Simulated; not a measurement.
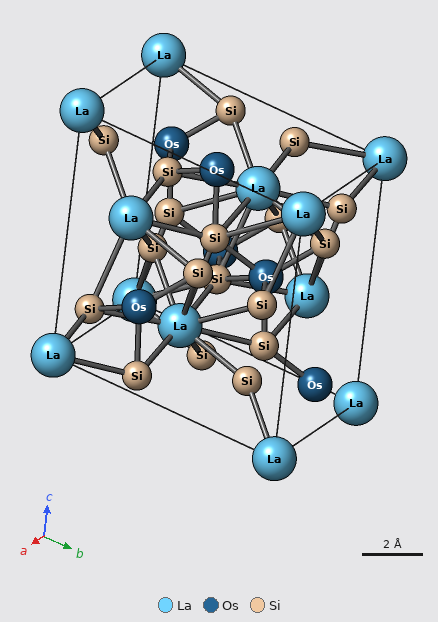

*The structure (ball-and-stick view of the cell of the calculation, seen slightly off an axis). An atom can appear more than once, as a periodic image.*

Single-point calculation of LaOsSi3

- system: LaOsSi3 (I4mm, 25 atoms in the cell)
- method: DFT, PBEsol, plane waves, PAW, no spin polarisation

The structure derives from a Materials Project entry.

Input
```yaml
crystal:
  lattice:
    - [-6.3687993567, -2.1229331189, 4.9777012551]
    - [-2.1229331189, 6.3687993567, -4.9777012551]
    - [2.1229331189, -6.3687993567, -4.9777012551]
  atoms:
    - { symbol: La, position: [0.4, 0.6018017123, 0.8018017123] }
    - { symbol: La, position: [0.0, 0.0018017123, 0.0018017123] }
    - { symbol: La, position: [0.2, 0.8018017123, 0.4018017123] }
    - { symbol: La, position: [0.8, 0.2018017123, 0.6018017123] }
    - { symbol: La, position: [0.6, 0.4018017123, 0.2018017123] }
    - { symbol: Os, position: [0.8, 0.545369613, 0.945369613] }
    - { symbol: Os, position: [0.4, 0.945369613, 0.145369613] }
    - { symbol: Os, position: [0.6, 0.745369613, 0.545369613] }
    - { symbol: Os, position: [0.2, 0.145369613, 0.745369613] }
    - { symbol: Os, position: [1.0, 0.345369613, 0.345369613] }
    - { symbol: Si, position: [0.4, 0.1812574255, 0.3812574255] }
    - { symbol: Si, position: [1.0, 0.5812574255, 0.5812574255] }
    - { symbol: Si, position: [0.2, 0.3812574255, 0.9812574255] }
    - { symbol: Si, position: [0.8, 0.7812574255, 0.1812574255] }
    - { symbol: Si, position: [0.6, 0.9812574255, 0.7812574255] }
    - { symbol: Si, position: [0.5, 0.7387861246, 0.2387861246] }
    - { symbol: Si, position: [0.1, 0.1387861246, 0.4387861246] }
    - { symbol: Si, position: [0.3, 0.9387861246, 0.8387861246] }
    - { symbol: Si, position: [0.9, 0.3387861246, 0.0387861246] }
    - { symbol: Si, position: [0.7, 0.5387861246, 0.6387861246] }
    - { symbol: Si, position: [0.7, 0.0387861246, 0.1387861246] }
    - { symbol: Si, position: [0.3, 0.4387861246, 0.3387861246] }
    - { symbol: Si, position: [0.5, 0.2387861246, 0.7387861246] }
    - { symbol: Si, position: [0.1, 0.6387861246, 0.9387861246] }
    - { symbol: Si, position: [0.9, 0.8387861246, 0.5387861246] }
basis:
  xc_grid: 2
kpoints:
  mp_grid: { grid: [3, 3, 3], shift: [0.0, 0.0, 0.0] }
hamiltonian:
  xc: pbesol
scf:
  occupations: { method: gaussian, width: 0.05 }
  n_extra_bands: 8
output:
  forces: true
  eigenvalues: true
  stress: true
accuracy: low
```

Run as:
```bash
dft run input.yaml --threads 8 --pin off --max-ram 14336MiB --backend cpu --events-out ev --progress --plain --runs-dir out
```

Log
```
scf.n_extra_bands = 8 over 98 filled bands (N_el = 195.0): the run solves 106 bands
Engine: dft, x86_64-unknown-linux-gnu
Pseudopotentials: kind: paw
Pseudopotential: La, paw, valence charge 11, recommended cutoff 420 eV (normal), La.paw
Pseudopotential: Os, paw, valence charge 16, recommended cutoff 420 eV (normal), Os.paw
Pseudopotential: Si, paw, valence charge 4, recommended cutoff 420 eV (normal), Si.paw
Functional definition: PBEsol
  exchange = pbesol_x
  correlation = pbesol_c
Crystal: 25 atoms, lattice volume = 448.675 Å³
Basis set: ecut = 420 eV, 8737 PW (Γ), exchange–correlation on 120×120×120 points (8 copies of the dense FFT grid, shifted against one another)
Bands: 106, of which v1, the nominal top of the filled ones, is band 98 counted from 1 (97 counted from 0)
Symmetry: 20 space group operations
Space group: I4mm (ITA 107), of the structure as read, at distance tolerance 7.7e-5 Å
k-points: 6 of 27 (time reversal used)
Non-local potential: La, projectors of the file, l = 0: 3, l = 1: 2, l = 2: 2, l = 3: 3
Non-local potential: Os, projectors of the file, l = 0: 3, l = 1: 2, l = 2: 2, l = 3: 1
Non-local potential: Si, projectors of the file, l = 0: 2, l = 1: 2, l = 2: 2
PAW form: soft (Blöchl's): semilocal exchange-correlation on the pseudo side does not see the compensation charge
PAW frozen core: La, regenerated for the run's functional, and the local potential with it (the file was generated under x = pbe(κ = 0.804, μ = 0.2195149727645171), c = pbe(β = 0.06672455060314922))
PAW frozen core: Os, regenerated for the run's functional, and the local potential with it (the file was generated under x = pbe(κ = 0.804, μ = 0.2195149727645171), c = pbe(β = 0.06672455060314922))
PAW frozen core: Si, regenerated for the run's functional, and the local potential with it (the file was generated under x = pbe(κ = 0.804, μ = 0.2195149727645171), c = pbe(β = 0.06672455060314922))
PAW one-centre angular grid: La, 590 points (default); XC on 64 Gauss nodes
PAW one-centre angular grid: Os, 590 points (default); XC on 64 Gauss nodes
PAW one-centre angular grid: Si, 110 points (default); XC on 64 Gauss nodes
Initial density: superposition of atomic densities (neutral atoms: chi_scale 0, normalization atom), corrected by the library's trained network
Initial wavefunctions: pseudopotential atomic-orbital guess
Functional: x = pbesol(κ = 0.804, μ = 0.12345679012345678), c = pbesol(β = 0.046)
SCF iter   1: F=—  HF=-96401.383694 eV  |F-HF|=—  |Δ(HF+E_count)|=         —  Δρ=4.85e-3  dr2=1.09e-1  ethr=1.77e-3  ⟨swp⟩=8.0  Hψ=2968  notcnv=0
preconditioner: auto → Kerker (q_TF=auto, 2.375 Å⁻¹)  [metal: Δε(μ)=0.050 eV  Ē_g=7.464 eV  σ=0.050 eV  W_gap=0.46  n_scr=86 (ndim 8)  ℏωp=21.1 eV  f_vac=0.000  D(μ)=9.26/eV (n_scr^D=54)]
SCF iter   2: F=—  HF=-96401.375288 eV  |F-HF|=—  |Δ(HF+E_count)|=   8.41e-3  Δρ=2.50e-3  dr2=2.04e-2  ethr=5.57e-5  ⟨swp⟩=2.2  Hψ=1208  notcnv=0  defer=8
SCF iter   3: F=—  HF=-96401.373991 eV  |F-HF|=—  |Δ(HF+E_count)|=   1.30e-3  Δρ=1.13e-3  dr2=5.56e-3  ethr=1.05e-5  ⟨swp⟩=2.3  Hψ=1090  notcnv=0  defer=8
SCF iter   4: F=—  HF=-96401.373304 eV  |F-HF|=—  |Δ(HF+E_count)|=   6.88e-4  Δρ=1.15e-4  dr2=5.17e-5  ethr=2.85e-6  ⟨swp⟩=2.0  Hψ=879  notcnv=0  defer=8
SCF iter   5: F=—  HF=-96401.373539 eV  |F-HF|=—  |Δ(HF+E_count)|=   2.35e-4  Δρ=2.68e-5  dr2=3.12e-6  ethr=2.65e-8  ⟨swp⟩=2.0  Hψ=1096  notcnv=0  defer=8
SCF iter   6: F=—  HF=-96401.373538 eV  |F-HF|=—  |Δ(HF+E_count)|=   4.15e-7  Δρ=6.82e-6  dr2=2.30e-7  ethr=1.60e-9  ⟨swp⟩=2.0  Hψ=984  notcnv=0  defer=8
SCF iter   7: F=-96401.373538 eV  HF=-96401.373538 eV  |F-HF|=4.21e-9  |Δ(HF+E_count)|=   2.19e-8  Δρ=1.30e-6  dr2=1.11e-8  ethr=5.13e-11  ⟨swp⟩=10.5  Hψ=2750  notcnv=0
SCF 1 converged in 7 iterations: F = -96401.373538 eV  dr2 = 1.11e-8
  greatest PAW one-centre occupation: 1.000 electrons in one spin orbital (limit 2), on the Os atom at site 9 (counted from 0), in its partial waves of l = 0
SCF converged after 7 iterations
Free energy (F): -96401.373538 eV
Harris-Foulkes:  -96401.373538 eV  (|F-HF|=4.21e-9)
Internal energy: -96401.361272 eV  (E = F + TS)
E sigma→0 (E₀):  -96401.367405 eV
Entropy (-TS):   -0.012266 eV (-0.491 meV/atom)
Fermi energy:    13.107677 eV
--- Per-component energies (eV) ---
  E_band       = -896.082086
  E_kinetic    = 4419.295745
  E_local      = -10321.597794  (includes V_loc(G=0)·N_el)
  E_nonlocal   = 879.547760
  E_hartree    = 4221.051375
  E_xc         = -2862.045186
  E_vxc        = -2888.643403  (∫ρ·V_xc dr)
  E_paw        = -78529.187013  (= ΣΔE_a)
  E_vpaw       = -1426.791466  (= ΣTr[D̂ρ^β])
  E_aug_tail   = -0.000175  (compensation charges beyond the density's cutoff)
  E_ewald      = -14210.986607
  E_core_change = 2.560622  (= ΣΔE_core)
  E_smearing   = -0.012266  (= −TS)
  E_closure    = 0.000000  (closes the sum)
  Σ components = -96401.373538   (vs F -96401.373538, Δ=0.00e0)
--- Forces (eV/Å), atoms counted from 1 ---
  atom   1  La     0.00000000     0.00000000    -0.04148573
  atom   2  La     0.00000000     0.00000000    -0.04148573
  atom   3  La     0.00000000     0.00000000    -0.04148573
  atom   4  La     0.00000000     0.00000000    -0.04148573
  atom   5  La     0.00000000     0.00000000    -0.04148573
  atom   6  Os     0.00000000    -0.00000000     0.02806694
  atom   7  Os     0.00000000    -0.00000000     0.02806694
  atom   8  Os     0.00000000    -0.00000000     0.02806694
  atom   9  Os     0.00000000    -0.00000000     0.02806694
  atom  10  Os     0.00000000    -0.00000000     0.02806694
  atom  11  Si    -0.00000000     0.00000000     0.05006560
  atom  12  Si    -0.00000000     0.00000000     0.05006560
  atom  13  Si    -0.00000000     0.00000000     0.05006560
  atom  14  Si    -0.00000000     0.00000000     0.05006560
  atom  15  Si    -0.00000000     0.00000000     0.05006560
  atom  16  Si    -0.00000000    -0.00000000    -0.01832798
  atom  17  Si    -0.00000000    -0.00000000    -0.01832798
  atom  18  Si    -0.00000000    -0.00000000    -0.01832798
  atom  19  Si    -0.00000000    -0.00000000    -0.01832798
  atom  20  Si    -0.00000000    -0.00000000    -0.01832798
  atom  21  Si     0.00000000    -0.00000000    -0.01832798
  atom  22  Si     0.00000000    -0.00000000    -0.01832798
  atom  23  Si     0.00000000    -0.00000000    -0.01832798
  atom  24  Si     0.00000000    -0.00000000    -0.01832798
  atom  25  Si     0.00000000    -0.00000000    -0.01832798
  max |Σ_I F_I| component: 4.57e-5 eV/Å
--- Stress (GPa, compression-positive) ---
        0.092332      -0.000000       0.000000
        0.000000       0.092332       0.000000
        0.000000       0.000000       0.102308
  P = ⅓ Tr σ = 0.0957 GPa (0.957 kbar)
--- Band table (eV; the first three rows and the last of 6) ---
  k-point 0: bands = ["-72.1318", "-72.1317", "-72.1317", "-72.1317", "-72.1317", "-31.6478", "-31.6472", "-31.6472", "-31.6472", "-31.6472", "-31.6459", "-31.6459", "-31.6459", "-31.6459", "-31.6435", "-31.6435", "-31.6435", "-31.6435", "-31.6423", "-31.6423", "-18.7936", "-18.7681", "-18.7681", "-18.7681", "-18.7681", "-2.9006", "-2.9006", "-2.9006", "-2.9006", "-2.7857", "-2.7759", "-2.7759", "-2.7759", "-2.7759", "-2.6187", "-2.6187", "-2.6187", "-2.6187", "-2.5210", "-2.5210", "1.6545", "3.6123", "3.6123", "3.6123", "3.6123", "4.8488", "4.8488", "4.8488", "4.8488", "6.3874", "6.3874", "6.3874", "6.3874", "6.6766", "6.9496", "8.5083", "8.5083", "8.5804", "8.5804", "8.5804", "8.5804", "9.0953", "9.0953", "9.0953", "9.0953", "9.2899", "9.2899", "9.2899", "9.2899", "9.2978", "9.9137", "9.9137", "9.9137", "9.9137", "10.2186", "10.4867", "10.4867", "10.4867", "10.4867", "11.0423", "11.0423", "11.0423", "11.0423", "11.0534", "11.1841", "12.0138", "12.0138", "12.0138", "12.0138", "12.4006", "12.4006", "12.6177", "12.6177", "12.6177", "12.6177", "12.8874", "12.8874", "12.8874", "12.8874", "13.5943", "13.5943", "14.5411", "14.5411", "14.5411", "14.5411", "14.8766"]
  k-point 1: bands = ["-72.1318", "-72.1318", "-72.1317", "-72.1317", "-72.1317", "-31.6478", "-31.6475", "-31.6473", "-31.6471", "-31.6470", "-31.6464", "-31.6462", "-31.6452", "-31.6451", "-31.6445", "-31.6443", "-31.6429", "-31.6428", "-31.6424", "-31.6422", "-18.7888", "-18.7779", "-18.7719", "-18.7640", "-18.7633", "-2.9826", "-2.9136", "-2.8564", "-2.8246", "-2.8244", "-2.7777", "-2.7586", "-2.7521", "-2.7322", "-2.7266", "-2.6797", "-2.6010", "-2.5700", "-2.5348", "-2.4984", "2.0915", "2.9523", "3.5443", "3.6835", "3.8345", "4.3596", "4.7276", "5.4886", "5.5005", "5.5760", "6.2011", "6.2482", "6.3148", "6.5918", "7.1008", "8.0957", "8.1002", "8.4377", "8.5945", "8.6292", "8.7341", "8.9601", "9.0763", "9.0974", "9.2285", "9.3223", "9.5242", "9.5729", "9.6643", "9.7181", "9.7969", "9.8339", "9.9927", "10.1684", "10.7541", "10.8151", "10.8342", "10.8474", "10.8826", "10.9541", "11.0364", "11.0857", "11.1877", "11.2063", "11.3536", "11.5698", "11.5915", "11.7647", "12.0045", "12.0490", "12.1006", "12.1163", "12.1705", "12.1949", "12.6779", "12.7421", "12.8433", "13.1543", "13.5712", "13.7565", "13.8414", "14.0457", "14.2073", "14.5738", "14.6309", "14.7370"]
  k-point 2: bands = ["-72.1318", "-72.1318", "-72.1317", "-72.1317", "-72.1317", "-31.6477", "-31.6475", "-31.6474", "-31.6473", "-31.6468", "-31.6461", "-31.6460", "-31.6457", "-31.6454", "-31.6445", "-31.6437", "-31.6436", "-31.6427", "-31.6424", "-31.6421", "-18.7841", "-18.7778", "-18.7755", "-18.7714", "-18.7573", "-2.9335", "-2.8983", "-2.8874", "-2.8643", "-2.8188", "-2.8110", "-2.7677", "-2.7530", "-2.7206", "-2.6997", "-2.6818", "-2.6386", "-2.5500", "-2.5287", "-2.4911", "2.6871", "2.8081", "2.8213", "3.4179", "4.2273", "4.7470", "5.0458", "5.0694", "5.5432", "5.6078", "5.6786", "6.3411", "6.3761", "6.7174", "7.0245", "7.4053", "8.2231", "8.6595", "8.7461", "8.8493", "8.8532", "8.9890", "9.0125", "9.0205", "9.1808", "9.2221", "9.3932", "9.4614", "9.6109", "9.7383", "10.1738", "10.2111", "10.2512", "10.4200", "10.4610", "10.7303", "10.8569", "11.0250", "11.0301", "11.0807", "11.1332", "11.1840", "11.2322", "11.2748", "11.3313", "11.4118", "11.5323", "11.6314", "11.7590", "11.8102", "11.8532", "12.0814", "12.0999", "12.2940", "12.4712", "12.9624", "13.0449", "13.1583", "13.2983", "13.5800", "13.9077", "14.0173", "14.2110", "14.2840", "14.5820", "14.9344"]
  k-point 5: bands = ["-72.1318", "-72.1317", "-72.1317", "-72.1317", "-72.1317", "-31.6480", "-31.6472", "-31.6472", "-31.6472", "-31.6472", "-31.6459", "-31.6459", "-31.6459", "-31.6459", "-31.6435", "-31.6435", "-31.6435", "-31.6435", "-31.6423", "-31.6423", "-18.7915", "-18.7686", "-18.7686", "-18.7686", "-18.7686", "-2.9376", "-2.9129", "-2.9129", "-2.9129", "-2.9129", "-2.7344", "-2.7344", "-2.7344", "-2.7344", "-2.6167", "-2.6167", "-2.6167", "-2.6167", "-2.5242", "-2.5242", "2.4014", "3.3953", "3.3953", "3.3953", "3.3953", "4.8680", "4.8680", "4.8680", "4.8680", "5.4645", "6.5992", "6.5992", "6.5992", "6.5992", "6.7117", "8.3775", "8.3775", "8.3775", "8.3775", "8.8232", "8.8232", "8.9571", "8.9571", "8.9571", "8.9571", "9.1589", "9.6153", "9.6153", "9.6153", "9.6153", "9.9335", "9.9335", "9.9335", "9.9335", "10.9871", "10.9871", "10.9871", "10.9871", "11.1113", "11.1363", "11.1504", "11.1504", "11.1504", "11.1504", "11.5332", "11.5333", "11.6644", "11.6644", "11.6644", "11.6644", "12.1522", "12.1522", "12.1522", "12.1522", "12.7513", "12.9606", "12.9606", "12.9606", "12.9606", "14.2707", "14.2709", "14.3658", "14.3658", "14.3658", "14.3658", "14.6309"]
```

Results in brief

- outcome: converged
- space group (tolerance 0.01 Å): I4mm (107)
- electrons treated: 195
- free energy: −96401.3735 eV
- Fermi energy: 13.108 eV
- gap on the k-point mesh: none (metallic)
- pressure: 0.10 GPa
- largest force (length of the vector): 0.050 eV/Å
- hardware: 8 threads of AMD EPYC (Zen 5), 32 GiB of memory available, shared host
- wall time: 1.9 s (CPU time 14 s)
- peak memory: 1.8 GiB

Notes

Settings chosen away from the usual ones: accuracy set to low; scf.n_extra_bands set to 8; basis.ecutwfc removed. These settings are looser than, or depart from, a standard set-up, so the numbers are not reference values for this system. The input asks for low accuracy. Spin–orbit coupling is left out, which matters for Os.
